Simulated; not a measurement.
## PaRh3 (space group Pm-3m, No. 221): the states at the Fermi level

```
CELL_PARAMETERS angstrom
4.03700 0.00000 0.00000
0.00000 4.03700 0.00000
0.00000 0.00000 4.03700
ATOMIC_POSITIONS crystal
Pa 0.00000 0.00000 0.00000
Rh 0.00000 0.50000 0.50000
Rh 0.50000 0.00000 0.50000
Rh 0.50000 0.50000 0.00000
```

All numbers here come from DFT LDA, spin-orbit coupling, plane waves, PAW; levels and slopes on a dense k mesh at the converged density. Non-magnetic. With an inversion centre and no moment every band is doubly degenerate; a pair is shown and named once. k mesh for the levels: 26×26×26. Cell and positions as given, without relaxation (residual pressure −11 GPa). Sheets, masses and frequencies are those of this strained cell.

### 1. The sheets

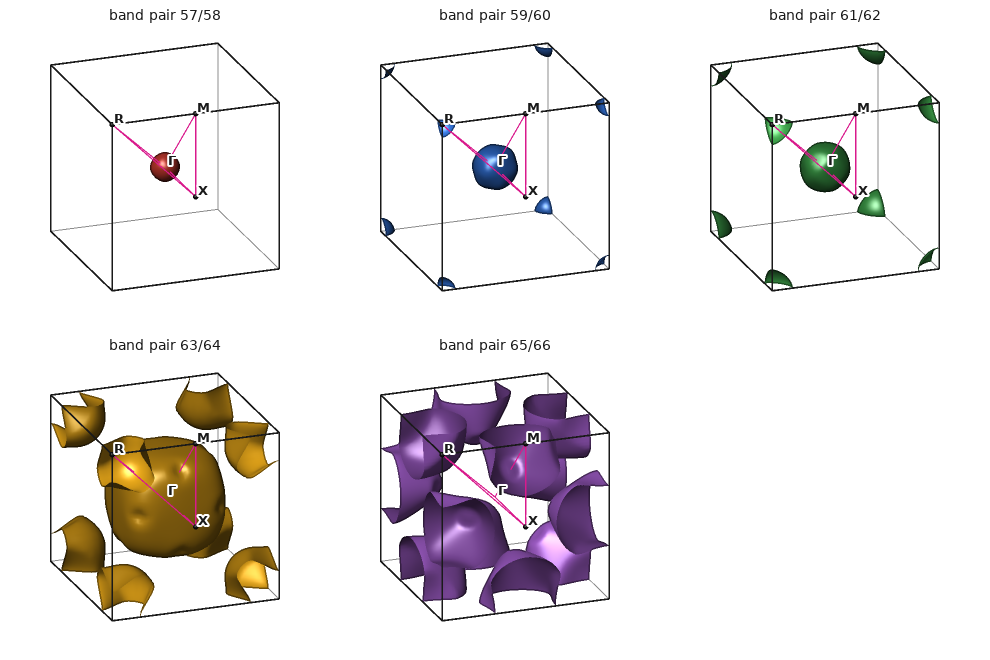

The figure shows the computed Fermi surface of this crystal. Each panel holds one band. The brighter face of a sheet looks towards empty states.

Q: What does each sheet look like, and where are the electron and hole pockets?

A: Five doubly degenerate bands cross the Fermi level; this is a three-dimensional metal.

Band pair 57/58: one hole pocket centred at Γ (0.24 % of the zone).
Band pair 59/60: one hole pocket centred at Γ (0.91 % of the zone) and one hole pocket centred at R (0.20 % of the zone).
Band pair 61/62: one hole pocket centred at Γ (1.2 % of the zone) and one hole pocket centred at R (0.66 % of the zone).
Band pair 63/64: one hole pocket centred at Γ (17 % of the zone) and one hole pocket centred at R (11 % of the zone).
Band pair 65/66: three electron pockets centred at M (each 10 % of the zone).
A pocket cut by a face of the zone is counted once with the part on the opposite face.

Q: How large are the density of states and the plasma frequency?

A: The density of states at the Fermi level is 3.3 states/eV per primitive cell. The intraband plasma frequency is 5.1 eV in all directions.

### 2. Cuts and bands

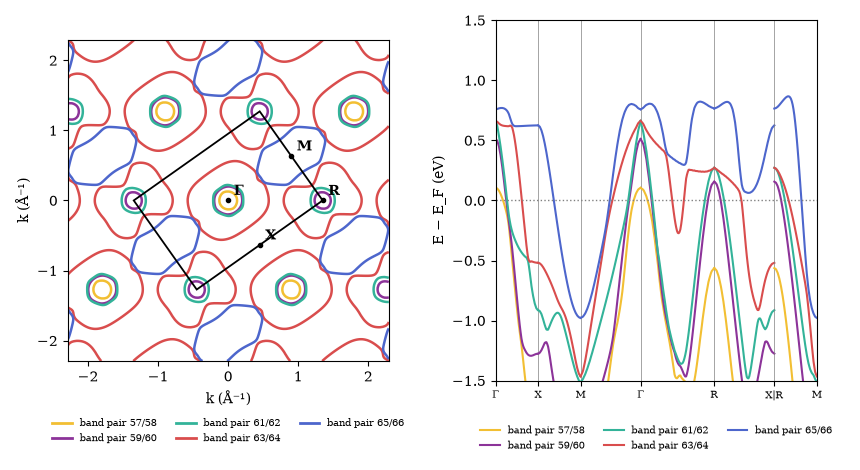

This crystal: cut through the Fermi surface in the plane through Γ, R and M, and the bands that cross the Fermi level.

Q: For each band, read its level at the labelled points (eV from the Fermi level).

A:
```json
{"band": "band pair 57/58", "Γ": "+0.10", "R": "−0.56", "M": "below", "X": "below"}
{"band": "band pair 59/60", "Γ": "+0.51", "R": "+0.16", "M": "below", "X": "−1.27"}
{"band": "band pair 61/62", "Γ": "+0.66", "R": "+0.27", "M": "below", "X": "−0.91"}
{"band": "band pair 63/64", "Γ": "+0.66", "R": "+0.27", "M": "−1.46", "X": "−0.52"}
{"band": "band pair 65/66", "Γ": "+0.76", "R": "+0.77", "M": "−0.98", "X": "+0.62"}
```

Negative values are filled states; "above" and "below" lie outside the plotted window.

### 3. Speeds

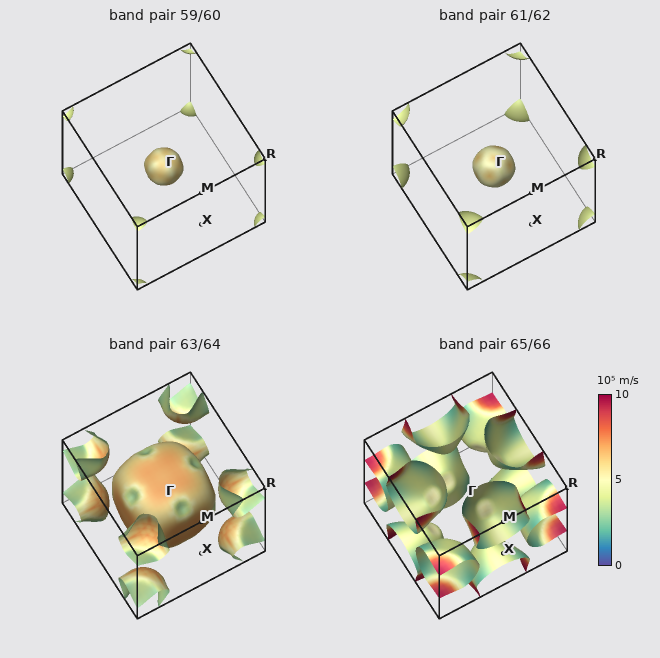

Fermi surface of this crystal (the four sheets of greatest area among five bands), coloured by the Fermi speed.

Q: Give the range and mean of the Fermi speed for each band.

A: Band pair 59/60: 3.9 to 6.1 × 10⁵ m/s over most of the sheet, 5.1 × 10⁵ m/s on average over states. Band pair 61/62: 3.8 to 5.8 × 10⁵ m/s over most of the sheet, 4.6 × 10⁵ m/s on average over states. Band pair 63/64: 3.0 to 7.1 × 10⁵ m/s over most of the sheet, 4.9 × 10⁵ m/s on average over states. Band pair 65/66: 2.5 to 9.1 × 10⁵ m/s over most of the sheet, 3.8 × 10⁵ m/s on average over states.

Q: Which of these bands adds most to the density of states at the Fermi level?

A: Band pair 65/66, with 1.7 of 3.3 states/eV per cell.

### 4. Weight on the atoms

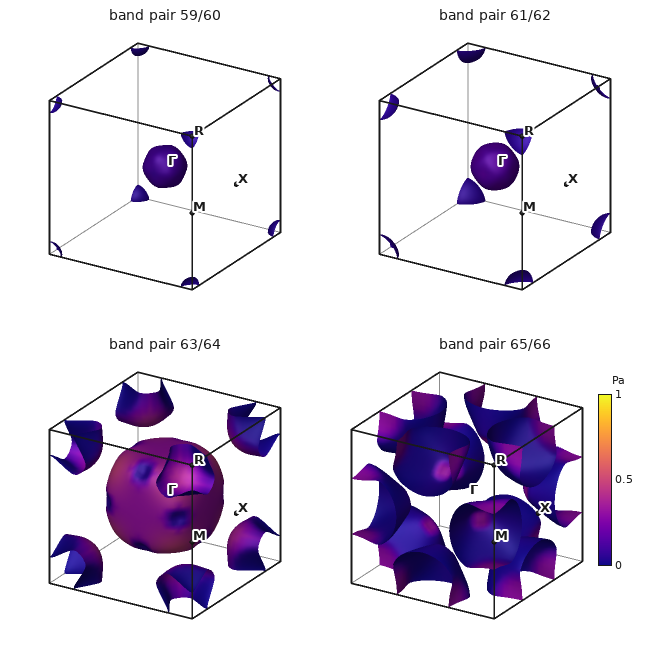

Fermi surface of this crystal (the four sheets of greatest area among five bands), coloured by the weight of the states on Pa (Voronoi cells).

Q: On which elements do the states at the Fermi level lie?

A: Band pair 59/60: Rh (91 %) and Pa (9 %). Band pair 61/62: Rh (90 %) and Pa (10 %). Band pair 63/64: Rh (80 %) and Pa (20 %). Band pair 65/66: Rh (95 %); Pa holds 5 %.

Necks and pockets thinner than about two mesh steps aren't resolved, so separate pockets may in truth be joined.

Cost: 17 min on 1 thread of Arm Neoverse V2 (shared host), peak memory 2.3 GiB.
